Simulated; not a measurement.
**MgHF (singlet): SPW92, PBE, r2SCAN, PBE0, B3LYP, wB97M-V, B2PLYP, RPA-PBE over vertical spin and charge gaps, 6-31G**

How well do these functionals follow the top wave-function level for MgHF (singlet) over vertical spin and charge gaps?

Computed with an electronic-structure code, Gaussian basis. Level: 6-31G, all electrons in the functionals, frozen cores in the correlation of double hybrids and RPA.

The runs, in order: SPW92, PBE, r2SCAN, PBE0, B3LYP, wB97M-V, B2PLYP, RPA-PBE, at charge 0, singlet; charge 0, triplet; charge 1, doublet (not every functional at every point).

18 further runs of the same task are left out: 7 for a known fault of the program, 5 that didn't finish, 6 set aside as unsound or not needed. Runs told in other sessions of the task aren't counted.

### Step 1. The system

The geometry is a PBE0/def2-TZVP stationary point (not a proven minimum).

3 atoms, charge 0, spin multiplicity 1.

Atoms are counted from 1 here; the program's logs count them from 0.

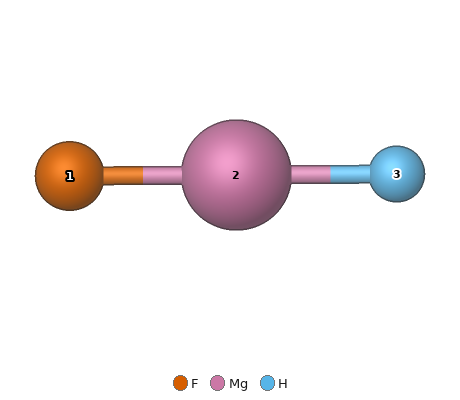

The geometry (fluorine orange, magnesium pink, hydrogen blue); atoms are numbered from 1 in the order of the file.

No dispersion term is added; wB97M-V holds VV10 nonlocal correlation. B3LYP takes the VWN-RPA correlation.

The geometry shown and the zero of energy belong to the point charge 0, singlet. The yardstick, FCI, and other wave-function levels (R restricted, U unrestricted, valence and pair active spaces) come from earlier runs.

### Step 2. SPW92, charge 0, singlet

Input file in.yaml:

```yaml
crystal:
  periodic: [false, false, false]
  atoms:
    - {symbol: F, position_ang: [0.000000, 0.000000, 1.733100]}
    - {symbol: Mg, position_ang: [0.000000, 0.000000, -0.022700]}
    - {symbol: H, position_ang: [0.000000, 0.000000, -1.710400]}
basis:
  gaussian: {orbitals: 6-31G}
hamiltonian: {xc: {name: SPW92}}
```

Launch:

```
$ dft run in.yaml --threads 1 --pin off --events-out ev --progress --plain --max-ram 2393MiB
```

The log of the run:

```text
Functional definition: SPW92
  name "SPW92"
  cite "Dirac, Proc. Camb. Phil. Soc. 26, 376 (1930) doi:10.1017/S0305004100016108"
  cite "Slater, Phys. Rev. 81, 385 (1951) doi:10.1103/PhysRev.81.385"
  cite "Perdew & Wang, Phys. Rev. B 45, 13244 (1992) doi:10.1103/PhysRevB.45.13244"
  exchange = slater_x
  correlation = pw_c
244 factors; integrals over basis functions are off by at most 2.3e-4 eV
mean field evaluation 1: about -8130.3827 eV, gradient 4.3e1 eV
mean field evaluation 2: about -8050.6588 eV, gradient 2.1e2 eV
mean field evaluation 4: about -8133.6071 eV, gradient 7.9e0 eV
mean field evaluation 8: about -8133.8284 eV, gradient 2.9e-1 eV
mean field -8133.82854179 eV, -298.9126856038 hartree, gradient 9.8e-6 eV, S^2 0.000000; 0 other end points of the search recorded, 0 dependent functions left out
reference -8133.82858600 eV, -298.9126872285 hartree; 11, 11 occupied and 13, 13 virtual orbitals, 244 factors
Total energy: -8133.82858600 eV, -298.9126872285 hartree
```

Run time: 0.48 s. Hardware: 1 thread of Arm Neoverse N1, shared host.

### Step 3. SPW92, charge 1, doublet

in.yaml: that of step 2 with these lines changed.

```diff
@@ -8,2 +8,4 @@
   gaussian: {orbitals: 6-31G}
+total_charge: 1
+magnetization: {spin_polarized: true, initial_magnetization: 1}
 hamiltonian: {xc: {name: SPW92}}
```

The command is unchanged.

The log of the run:

```text
Functional definition: SPW92
  name "SPW92"
  cite "Dirac, Proc. Camb. Phil. Soc. 26, 376 (1930) doi:10.1017/S0305004100016108"
  cite "Slater, Phys. Rev. 81, 385 (1951) doi:10.1103/PhysRev.81.385"
  cite "Perdew & Wang, Phys. Rev. B 45, 13244 (1992) doi:10.1103/PhysRevB.45.13244"
  exchange = slater_x
  correlation = pw_c
244 factors; integrals over basis functions are off by at most 2.3e-4 eV
mean field evaluation 1: about -8103.6992 eV, gradient 7.5e1 eV
mean field evaluation 2: about -7808.4984 eV, gradient 1.5e2 eV
mean field evaluation 4: about -8112.4864 eV, gradient 3.9e1 eV
mean field evaluation 8: about -8122.7807 eV, gradient 3.7e0 eV
mean field evaluation 16: about -8122.8735 eV, gradient 3.8e-2 eV
mean field evaluation 32: about -8103.6992 eV, gradient 7.5e1 eV
mean field evaluation 64: about -8122.8735 eV, gradient 1.6e-3 eV
mean field -8122.88449262 eV, -298.5104992150 hartree, gradient 7.1e-6 eV, S^2 0.755581; 9 other end points of the search recorded, 0 dependent functions left out
reference -8122.88455097 eV, -298.5105013594 hartree; 11, 10 occupied and 13, 14 virtual orbitals, 244 factors
Total energy: -8122.88455097 eV, -298.5105013594 hartree
```

Run time: 2.5 s. Hardware: 1 thread of Arm Neoverse N1, shared host.

From the report: ⟨S²⟩ of the determinant 0.756 (pure doublet: 0.75).

From charge 0, singlet: +10.944 eV.

### Step 4. PBE, charge 0, singlet

in.yaml: that of step 3 with these lines changed.

```diff
@@ -8,4 +8,3 @@
   gaussian: {orbitals: 6-31G}
-total_charge: 1
-magnetization: {spin_polarized: true, initial_magnetization: 1}
-hamiltonian: {xc: {name: SPW92}}
+hamiltonian: {xc: {name: PBE}}
+output: {orbitals: {seedname: orbitals}}
```

The command is unchanged.

The log of the run:

```text
Functional definition: PBE
  name "PBE"
  cite "Perdew, Burke & Ernzerhof, Phys. Rev. Lett. 77, 3865 (1996) doi:10.1103/PhysRevLett.77.3865"
  parent pbe
  parameter kappa = 0.804
  parameter beta = 0.06672455060314922
  exchange = pbe_x(kappa = kappa, mu = beta*pi^2/3)
  correlation = pbe_c(beta = beta)
244 factors; integrals over basis functions are off by at most 2.3e-4 eV
mean field evaluation 1: about -8167.6804 eV, gradient 4.5e1 eV
mean field evaluation 2: about -8075.7145 eV, gradient 2.2e2 eV
mean field evaluation 4: about -8171.1711 eV, gradient 8.5e0 eV
mean field evaluation 8: about -8171.4369 eV, gradient 2.5e-1 eV
mean field evaluation 16: about -8171.4370 eV, gradient 1.1e-5 eV
mean field -8171.43702057 eV, -300.2947717069 hartree, gradient 1.1e-5 eV, S^2 0.000000; 0 other end points of the search recorded, 0 dependent functions left out
reference -8171.43706715 eV, -300.2947734187 hartree; 11, 11 occupied and 13, 13 virtual orbitals, 244 factors
Total energy: -8171.43706715 eV, -300.2947734187 hartree
```

Wall time 0.63 s (1 thread of Arm Neoverse N1, shared host).

### Step 5. PBE, charge 0, triplet

in.yaml: that of step 4 with these lines changed.

```diff
@@ -8,2 +8,3 @@
   gaussian: {orbitals: 6-31G}
+magnetization: {spin_polarized: true, initial_magnetization: 2}
 hamiltonian: {xc: {name: PBE}}
```

Launched as before.

The log of the run, shortened:

```text
Functional definition: PBE
  name "PBE"
  cite "Perdew, Burke & Ernzerhof, Phys. Rev. Lett. 77, 3865 (1996) doi:10.1103/PhysRevLett.77.3865"
  parent pbe
[...]
244 factors; integrals over basis functions are off by at most 2.3e-4 eV
[...]
mean field -8166.35839060 eV, -300.1081354982 hartree, gradient 1.1e-6 eV, S^2 2.002198; 9 other end points of the search recorded, 0 dependent functions left out
reference -8166.35843329 eV, -300.1081370668 hartree; 12, 10 occupied and 12, 14 virtual orbitals, 244 factors
Total energy: -8166.35843329 eV, -300.1081370668 hartree
```

Run time: 7.5 s. Hardware: 1 thread of Arm Neoverse N1, shared host.

From the report: ⟨S²⟩ of the determinant 2.002 (pure triplet: 2.00).

From charge 0, singlet: +5.079 eV.

### Step 6. PBE, charge 1, doublet

in.yaml: that of step 5 with these lines changed.

```diff
@@ -8,3 +8,4 @@
   gaussian: {orbitals: 6-31G}
-magnetization: {spin_polarized: true, initial_magnetization: 2}
+total_charge: 1
+magnetization: {spin_polarized: true, initial_magnetization: 1}
 hamiltonian: {xc: {name: PBE}}
```

Same command.

The log of the run:

```text
Functional definition: PBE
  name "PBE"
  cite "Perdew, Burke & Ernzerhof, Phys. Rev. Lett. 77, 3865 (1996) doi:10.1103/PhysRevLett.77.3865"
  parent pbe
  parameter kappa = 0.804
  parameter beta = 0.06672455060314922
  exchange = pbe_x(kappa = kappa, mu = beta*pi^2/3)
  correlation = pbe_c(beta = beta)
244 factors; integrals over basis functions are off by at most 2.3e-4 eV
mean field evaluation 1: about -8141.4383 eV, gradient 7.5e1 eV
mean field evaluation 2: about -7850.0276 eV, gradient 1.5e2 eV
mean field evaluation 4: about -8159.9011 eV, gradient 1.1e1 eV
mean field evaluation 8: about -8160.5866 eV, gradient 2.7e0 eV
mean field evaluation 16: about -8160.6461 eV, gradient 4.8e-2 eV
mean field evaluation 32: about -8141.4383 eV, gradient 7.5e1 eV
mean field evaluation 64: about -8160.6212 eV, gradient 2.4e0 eV
mean field -8160.65634811 eV, -299.8985893016 hartree, gradient 1.1e-5 eV, S^2 0.758076; 11 other end points of the search recorded, 0 dependent functions left out
reference -8160.65641016 eV, -299.8985915819 hartree; 11, 10 occupied and 13, 14 virtual orbitals, 244 factors
Total energy: -8160.65641016 eV, -299.8985915819 hartree
```

It took 4.9 s on 1 thread of Arm Neoverse N1, shared host.

From the report: ⟨S²⟩ of the determinant 0.758 (pure doublet: 0.75).

From charge 0, singlet: +10.781 eV.

### Step 7. r2SCAN, charge 0, singlet

in.yaml: that of step 6 with these lines changed.

```diff
@@ -8,5 +8,2 @@
   gaussian: {orbitals: 6-31G}
-total_charge: 1
-magnetization: {spin_polarized: true, initial_magnetization: 1}
-hamiltonian: {xc: {name: PBE}}
-output: {orbitals: {seedname: orbitals}}
+hamiltonian: {xc: {name: r2SCAN}}
```

The command is unchanged.

The log of the run:

```text
Functional definition: r2SCAN
  name "r2SCAN"
  cite "Furness, Kaplan, Ning, Perdew & Sun, J. Phys. Chem. Lett. 11, 8208 (2020) doi:10.1021/acs.jpclett.0c02405"
  cite "Furness, Kaplan, Ning, Perdew & Sun, J. Phys. Chem. Lett. 11, 9248 (2020) doi:10.1021/acs.jpclett.0c03077"
  parent r2scan
  parameter k0 = 0.174
  parameter k1 = 0.065
  parameter a1 = 4.9479
  exchange = r2scan_x(k0 = k0, k1 = k1, a1 = a1)
  correlation = r2scan_c
244 factors; integrals over basis functions are off by at most 2.3e-4 eV
mean field evaluation 1: about -8172.4121 eV, gradient 4.3e1 eV
mean field evaluation 2: about -8135.9888 eV, gradient 1.5e2 eV
mean field evaluation 4: about -8175.6068 eV, gradient 4.4e0 eV
mean field evaluation 8: about -8175.6800 eV, gradient 3.5e-2 eV
mean field -8175.68002620 eV, -300.4506992878 hartree, gradient 1.1e-5 eV, S^2 0.000000; 0 other end points of the search recorded, 0 dependent functions left out
reference -8175.68004304 eV, -300.4506999069 hartree; 11, 11 occupied and 13, 13 virtual orbitals, 244 factors
Total energy: -8175.68004304 eV, -300.4506999069 hartree
```

Run time: 1.6 s. Hardware: 1 thread of Arm Neoverse N1, shared host.

### Step 8. r2SCAN, charge 0, triplet

in.yaml: that of step 7 with these lines changed.

```diff
@@ -8,2 +8,4 @@
   gaussian: {orbitals: 6-31G}
+magnetization: {spin_polarized: true, initial_magnetization: 2}
 hamiltonian: {xc: {name: r2SCAN}}
+output: {forces: true}
```

The command is unchanged.

The log of the run, shortened:

```text
Functional definition: r2SCAN
  name "r2SCAN"
  cite "Furness, Kaplan, Ning, Perdew & Sun, J. Phys. Chem. Lett. 11, 8208 (2020) doi:10.1021/acs.jpclett.0c02405"
  cite "Furness, Kaplan, Ning, Perdew & Sun, J. Phys. Chem. Lett. 11, 9248 (2020) doi:10.1021/acs.jpclett.0c03077"
  parent r2scan
[...]
244 factors; integrals over basis functions are off by at most 2.3e-4 eV
[...]
mean field -8170.43916963 eV, -300.2581013615 hartree, gradient 1.1e-6 eV, S^2 2.004217; 9 other end points of the search recorded, 0 dependent functions left out
[...]
reference -8170.43919320 eV, -300.2581022275 hartree; 12, 10 occupied and 12, 14 virtual orbitals, 244 factors
Total energy: -8170.43919320 eV, -300.2581022275 hartree
Atom 0 at     0.000000     0.000000     1.733100 Å, force    -0.000000     0.000000     1.194399 eV/Å
Atom 1 at     0.000000     0.000000    -0.022700 Å, force     0.000000    -0.000000     2.410872 eV/Å
Atom 2 at     0.000000     0.000000    -1.710400 Å, force    -0.000000     0.000000    -3.605272 eV/Å
Dipole moment:    -0.000000    -0.000000    -0.920288 e Å
```

It took 16 s on 1 thread of Arm Neoverse N1, shared host.

From the report: ⟨S²⟩ of the determinant 2.004 (pure triplet: 2.00).

From charge 0, singlet: +5.241 eV.

### Step 9. r2SCAN, charge 1, doublet

in.yaml: that of step 8 with these lines changed.

```diff
@@ -8,3 +8,4 @@
   gaussian: {orbitals: 6-31G}
-magnetization: {spin_polarized: true, initial_magnetization: 2}
+total_charge: 1
+magnetization: {spin_polarized: true, initial_magnetization: 1}
 hamiltonian: {xc: {name: r2SCAN}}
```

Same command.

The log of the run, shortened:

```text
Functional definition: r2SCAN
  name "r2SCAN"
  cite "Furness, Kaplan, Ning, Perdew & Sun, J. Phys. Chem. Lett. 11, 8208 (2020) doi:10.1021/acs.jpclett.0c02405"
  cite "Furness, Kaplan, Ning, Perdew & Sun, J. Phys. Chem. Lett. 11, 9248 (2020) doi:10.1021/acs.jpclett.0c03077"
  parent r2scan
[...]
244 factors; integrals over basis functions are off by at most 2.3e-4 eV
[...]
mean field -8164.81502019 eV, -300.0514176818 hartree, gradient 9.0e-6 eV, S^2 0.763224; 12 other end points of the search recorded, 0 dependent functions left out
[...]
reference -8164.81505548 eV, -300.0514189783 hartree; 11, 10 occupied and 13, 14 virtual orbitals, 244 factors
WARN: the results are in doubt because the forces break the atoms' symmetry
Total energy: -8164.81505548 eV, -300.0514189783 hartree
Atom 0 at     0.000000     0.000000     1.733100 Å, force     0.032880    -0.040928     0.424689 eV/Å
Atom 1 at     0.000000     0.000000    -0.022700 Å, force    -0.067086     0.083507     1.506173 eV/Å
Atom 2 at     0.000000     0.000000    -1.710400 Å, force     0.034206    -0.042579    -1.930862 eV/Å
Dipole moment:    -0.019817     0.024669    -1.476721 e Å
In doubt: the forces break the atoms' symmetry
```

Wall time 15 s (1 thread of Arm Neoverse N1, shared host).

From the report: ⟨S²⟩ of the determinant 0.763 (pure doublet: 0.75). The program marks this result as in doubt; its last lines say why.

From charge 0, singlet: +10.865 eV.

### Step 10. PBE0, charge 0, singlet

in.yaml: that of step 9 with these lines changed.

```diff
@@ -8,5 +8,3 @@
   gaussian: {orbitals: 6-31G}
-total_charge: 1
-magnetization: {spin_polarized: true, initial_magnetization: 1}
-hamiltonian: {xc: {name: r2SCAN}}
-output: {forces: true}
+hamiltonian: {xc: {name: PBE0}}
+output: {orbitals: {seedname: orbitals}}
```

The command is unchanged.

The log of the run:

```text
Functional definition: PBE0
  name "PBE0"
  cite "Adamo & Barone, J. Chem. Phys. 110, 6158 (1999) doi:10.1063/1.478522"
  cite "Perdew, Burke & Ernzerhof, Phys. Rev. Lett. 77, 3865 (1996) doi:10.1103/PhysRevLett.77.3865"
  parent pbe
  parameter a = 0.25
  parameter kappa = 0.804
  parameter beta = 0.06672455060314922
  exchange = (1 - a)*pbe_x(kappa = kappa, mu = beta*pi^2/3) + a*exact_x
  correlation = pbe_c(beta = beta)
244 factors; integrals over basis functions are off by at most 2.3e-4 eV
mean field evaluation 1: about -8169.1970 eV, gradient 4.0e1 eV
mean field evaluation 2: about -8156.1067 eV, gradient 9.7e1 eV
mean field evaluation 4: about -8171.9838 eV, gradient 1.3e0 eV
mean field evaluation 8: about -8171.9965 eV, gradient 1.1e-3 eV
mean field -8171.99649428 eV, -300.3153319867 hartree, gradient 3.2e-5 eV, S^2 0.000000; 0 other end points of the search recorded, 0 dependent functions left out
reference -8171.99653041 eV, -300.3153333143 hartree; 11, 11 occupied and 13, 13 virtual orbitals, 244 factors
Total energy: -8171.99653041 eV, -300.3153333143 hartree
```

It took 0.67 s on 1 thread of Arm Neoverse N1, shared host.

### Step 11. PBE0, charge 0, triplet

in.yaml: that of step 10 with these lines changed.

```diff
@@ -8,3 +8,4 @@
   gaussian: {orbitals: 6-31G}
+magnetization: {spin_polarized: true, initial_magnetization: 2}
 hamiltonian: {xc: {name: PBE0}}
-output: {orbitals: {seedname: orbitals}}
+output: {forces: true, orbitals: {seedname: orbitals}}
```

Same command.

The log of the run, shortened:

```text
Functional definition: PBE0
  name "PBE0"
  cite "Adamo & Barone, J. Chem. Phys. 110, 6158 (1999) doi:10.1063/1.478522"
  cite "Perdew, Burke & Ernzerhof, Phys. Rev. Lett. 77, 3865 (1996) doi:10.1103/PhysRevLett.77.3865"
  parent pbe
[...]
244 factors; integrals over basis functions are off by at most 2.3e-4 eV
[...]
mean field -8166.69380141 eV, -300.1204616178 hartree, gradient 4.2e-5 eV, S^2 2.002375; 3 other end points of the search recorded, 0 dependent functions left out
[...]
reference -8166.69383390 eV, -300.1204628119 hartree; 12, 10 occupied and 12, 14 virtual orbitals, 244 factors
Total energy: -8166.69383390 eV, -300.1204628119 hartree
Atom 0 at     0.000000     0.000000     1.733100 Å, force     0.000000     0.000000     0.906923 eV/Å
Atom 1 at     0.000000     0.000000    -0.022700 Å, force    -0.000000    -0.000000     3.079366 eV/Å
Atom 2 at     0.000000     0.000000    -1.710400 Å, force     0.000000     0.000000    -3.986289 eV/Å
Dipole moment:    -0.000000    -0.000000    -1.093072 e Å
```

Wall time 1.6 s (1 thread of Arm Neoverse N1, shared host).

From the report: ⟨S²⟩ of the determinant 2.002 (pure triplet: 2.00).

From charge 0, singlet: +5.303 eV.

### Step 12. PBE0, charge 1, doublet

in.yaml: that of step 11 with these lines changed.

```diff
@@ -8,3 +8,4 @@
   gaussian: {orbitals: 6-31G}
-magnetization: {spin_polarized: true, initial_magnetization: 2}
+total_charge: 1
+magnetization: {spin_polarized: true, initial_magnetization: 1}
 hamiltonian: {xc: {name: PBE0}}
```

Launched as before.

The log of the run, shortened:

```text
Functional definition: PBE0
  name "PBE0"
  cite "Adamo & Barone, J. Chem. Phys. 110, 6158 (1999) doi:10.1063/1.478522"
  cite "Perdew, Burke & Ernzerhof, Phys. Rev. Lett. 77, 3865 (1996) doi:10.1103/PhysRevLett.77.3865"
  parent pbe
[...]
244 factors; integrals over basis functions are off by at most 2.3e-4 eV
[...]
mean field -8160.93603226 eV, -299.9088675044 hartree, gradient 5.0e-6 eV, S^2 0.764760; 1 other end points of the search recorded, 0 dependent functions left out
[...]
reference -8160.93608055 eV, -299.9088692791 hartree; 11, 10 occupied and 13, 14 virtual orbitals, 244 factors
Total energy: -8160.93608055 eV, -299.9088692791 hartree
Atom 0 at     0.000000     0.000000     1.733100 Å, force     0.000000     0.000000     0.126699 eV/Å
Atom 1 at     0.000000     0.000000    -0.022700 Å, force    -0.000000    -0.000000     1.992537 eV/Å
Atom 2 at     0.000000     0.000000    -1.710400 Å, force     0.000000     0.000000    -2.119236 eV/Å
Dipole moment:    -0.000000    -0.000000    -1.637840 e Å
```

Run time: 1.7 s. Hardware: 1 thread of Arm Neoverse N1, shared host.

From the report: ⟨S²⟩ of the determinant 0.765 (pure doublet: 0.75).

From charge 0, singlet: +11.060 eV.

### Step 13. B3LYP, charge 0, singlet

in.yaml: that of step 12 with these lines changed.

```diff
@@ -8,5 +8,2 @@
   gaussian: {orbitals: 6-31G}
-total_charge: 1
-magnetization: {spin_polarized: true, initial_magnetization: 1}
-hamiltonian: {xc: {name: PBE0}}
-output: {forces: true, orbitals: {seedname: orbitals}}
+hamiltonian: {xc: {name: B3LYP}}
```

Same command.

The log of the run, shortened:

```text
Functional definition: B3LYP
  name "B3LYP"
  cite "Stephens, Devlin, Chabalowski & Frisch, J. Phys. Chem. 98, 11623 (1994) doi:10.1021/j100096a001"
  cite "Becke, Phys. Rev. A 38, 3098 (1988) doi:10.1103/PhysRevA.38.3098"
  cite "Lee, Yang & Parr, Phys. Rev. B 37, 785 (1988) doi:10.1103/PhysRevB.37.785"
  cite "Vosko, Wilk & Nusair, Can. J. Phys. 58, 1200 (1980) doi:10.1139/p80-159"
[...]
244 factors; integrals over basis functions are off by at most 2.3e-4 eV
[...]
mean field -8178.20503645 eV, -300.5434917032 hartree, gradient 5.4e-5 eV, S^2 0.000000; 0 other end points of the search recorded, 0 dependent functions left out
reference -8178.20525888 eV, -300.5434998773 hartree; 11, 11 occupied and 13, 13 virtual orbitals, 244 factors
Total energy: -8178.20525888 eV, -300.5434998773 hartree
```

Wall time 0.66 s (1 thread of Arm Neoverse N1, shared host).

### Step 14. B3LYP, charge 0, triplet

in.yaml: that of step 13 with these lines changed.

```diff
@@ -8,2 +8,3 @@
   gaussian: {orbitals: 6-31G}
+magnetization: {spin_polarized: true, initial_magnetization: 2}
 hamiltonian: {xc: {name: B3LYP}}
```

Launched as before.

The log of the run, shortened:

```text
Functional definition: B3LYP
  name "B3LYP"
  cite "Stephens, Devlin, Chabalowski & Frisch, J. Phys. Chem. 98, 11623 (1994) doi:10.1021/j100096a001"
  cite "Becke, Phys. Rev. A 38, 3098 (1988) doi:10.1103/PhysRevA.38.3098"
  cite "Lee, Yang & Parr, Phys. Rev. B 37, 785 (1988) doi:10.1103/PhysRevB.37.785"
  cite "Vosko, Wilk & Nusair, Can. J. Phys. 58, 1200 (1980) doi:10.1139/p80-159"
[...]
244 factors; integrals over basis functions are off by at most 2.3e-4 eV
[...]
mean field -8172.81653839 eV, -300.3454680518 hartree, gradient 1.3e-5 eV, S^2 2.001759; 4 other end points of the search recorded, 0 dependent functions left out
reference -8172.81674135 eV, -300.3454755106 hartree; 12, 10 occupied and 12, 14 virtual orbitals, 244 factors
Total energy: -8172.81674135 eV, -300.3454755106 hartree
```

It took 3.4 s on 1 thread of Arm Neoverse N1, shared host.

From the report: ⟨S²⟩ of the determinant 2.002 (pure triplet: 2.00).

From charge 0, singlet: +5.389 eV.

### Step 15. B3LYP, charge 1, doublet

in.yaml: that of step 14 with these lines changed.

```diff
@@ -8,3 +8,4 @@
   gaussian: {orbitals: 6-31G}
-magnetization: {spin_polarized: true, initial_magnetization: 2}
+total_charge: 1
+magnetization: {spin_polarized: true, initial_magnetization: 1}
 hamiltonian: {xc: {name: B3LYP}}
```

The command is unchanged.

The log of the run, shortened:

```text
Functional definition: B3LYP
  name "B3LYP"
  cite "Stephens, Devlin, Chabalowski & Frisch, J. Phys. Chem. 98, 11623 (1994) doi:10.1021/j100096a001"
  cite "Becke, Phys. Rev. A 38, 3098 (1988) doi:10.1103/PhysRevA.38.3098"
  cite "Lee, Yang & Parr, Phys. Rev. B 37, 785 (1988) doi:10.1103/PhysRevB.37.785"
  cite "Vosko, Wilk & Nusair, Can. J. Phys. 58, 1200 (1980) doi:10.1139/p80-159"
[...]
244 factors; integrals over basis functions are off by at most 2.3e-4 eV
[...]
mean field -8167.07984156 eV, -300.1346483317 hartree, gradient 6.5e-6 eV, S^2 0.765361; 4 other end points of the search recorded, 0 dependent functions left out
reference -8167.08008424 eV, -300.1346572502 hartree; 11, 10 occupied and 13, 14 virtual orbitals, 244 factors
Total energy: -8167.08008424 eV, -300.1346572502 hartree
```

Run time: 4.7 s. Hardware: 1 thread of Arm Neoverse N1, shared host.

From the report: ⟨S²⟩ of the determinant 0.765 (pure doublet: 0.75).

From charge 0, singlet: +11.125 eV.

(Part 1 of 2 ends here.)
